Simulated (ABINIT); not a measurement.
System: TePd, space group P6_3/mmc (No. 194).

Starting cell:
```
Te Pd
1.0
     4.15210    0.00000    0.00000
    -2.07605    3.59582    0.00000
     0.00000    0.00000    5.67190
Te Pd
2 2
Direct
  0.66667 0.33333 0.75000
  0.33333 0.66667 0.25000
  0.00000 0.00000 0.50000
  0.00000 0.00000 0.00000
```

Method: plane-wave DFT, no spin polarisation; energies at scaled volumes of the given cell, shape and fractions fixed, counted from the fit's minimum, third-order Birch-Murnaghan fit (ABINIT 10.8.3). Level: PBEsol.

```json
{"setting": "k mesh", "value": "7×7×5"}
{"setting": "occupations", "value": "Fermi–Dirac"}
{"setting": "smearing width", "value": "0.05 eV"}
{"setting": "potentials", "value": "PseudoDojo NC SR PBEsol v0.4.1 standard"}
{"setting": "wave cutoff", "value": "1116 eV"}
```

What does the calculation give for the energy and pressure against volume? The volume takes the values 19.90, 20.32, 20.75, 21.17, 21.59, 22.02, 22.44 Å³/atom.

A third-order Birch–Murnaghan fit gives V0 = 21.11 Å³/atom, B0 = 116 GPa and B′ = 5.1. The energy is 28.60 meV/atom at volume 19.90 Å³/atom and 26.72 meV/atom at 22.44 Å³/atom; the lowest computed point is at volume 21.17 Å³/atom (0.05 meV/atom), in a single well. The pressure falls from 7.99 GPa at volume 19.90 Å³/atom to −6.09 GPa at 22.44 Å³/atom, and changes sign near 21.11 Å³/atom.

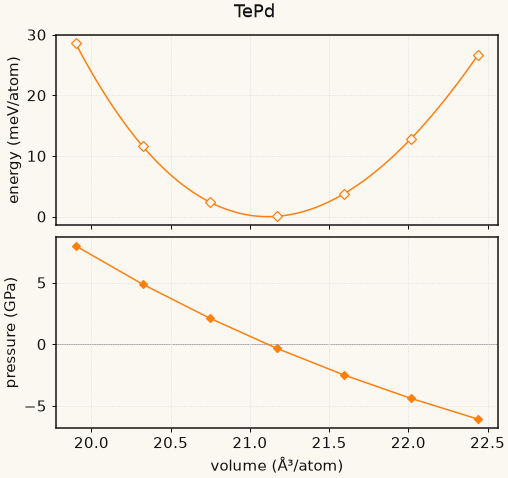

Limits of the calculation: pressures at fixed basis lie under the slope of the energies; shape and atomic fractions are frozen while scaling, which makes layered, chain and framework solids too stiff.

Time and hardware: the PBEsol equation of state behind this (4 atoms in its input) took 10 min of wall time on 4 MPI ranks of Intel Xeon Platinum 8488C (Sapphire Rapids). Command: `mpirun --bind-to none -np 4 abinit run.abi > log 2>&1`. The host was shared with other jobs.
